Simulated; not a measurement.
# SnSe₂: what Al Kα photoemission sees of the valence band

SnSe₂, trigonal, space group P3̄m1 (No. 164), a = 3.811 Å and c = 6.136 Å. Calculated with the PBEsol functional (a plane-wave cutoff of 420 eV and 12 × 12 × 6 k-points); the density of states was taken on 12 × 12 × 8 k-points. Each shell's density of states is weighted with its atomic cross section and broadened (Gaussian of 0.15 eV, Lorentzian of 0.1 eV).

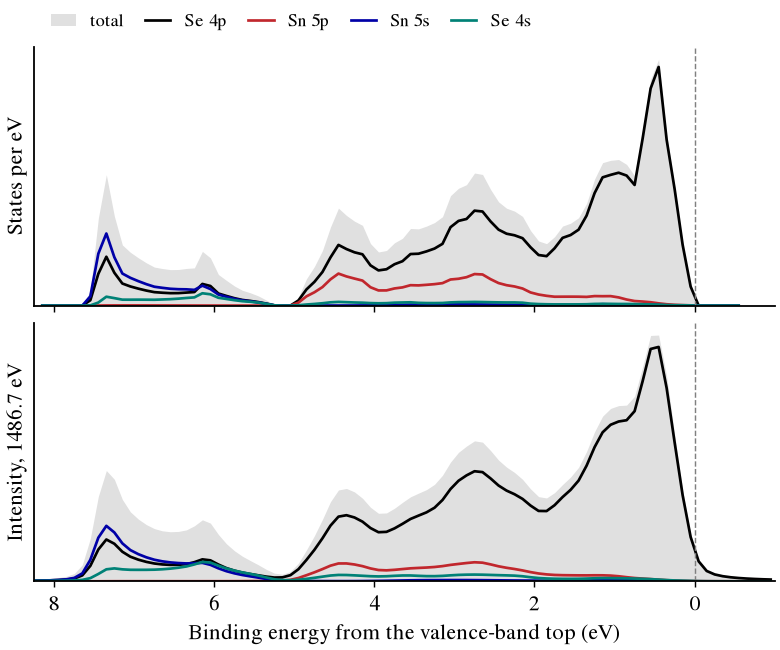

Of the intensity that the plotted states yield at 1486.7 eV no shell's share differs by more than 8 points from its share of the states, so the spectrum follows the density of states. In the plot the spectrum peaks at 0.4 eV (Se 4p, 96 %), 2.7 eV (Se 4p, 80 %), 4.3 eV (Se 4p, 72 %), 6.1 eV (a mix, Se 4p first with 36 %) and 7.3 eV (Sn 5s, 50 %). Other strong lines lie outside the plot: Se 4s at 11.8 eV and Sn 4d at 21.1 eV. Measured levels of such inner shells lie deeper. Spin–orbit coupling, left out here, splits the Sn 4d line.

Measured spectra hold satellites and a background too, and their peaks are shifted by self-energy effects. Spin–orbit coupling is left out; with Se and Sn it would split and shift some states.

Cost of the run (SCF and DOS, PBEsol, SnSe2, 3 atoms, k-mesh 12×12×6, cutoff 420 eV, dense mesh 12×12×8): 8.2 s of wall time on 4 threads of Arm Neoverse V1, shared host.
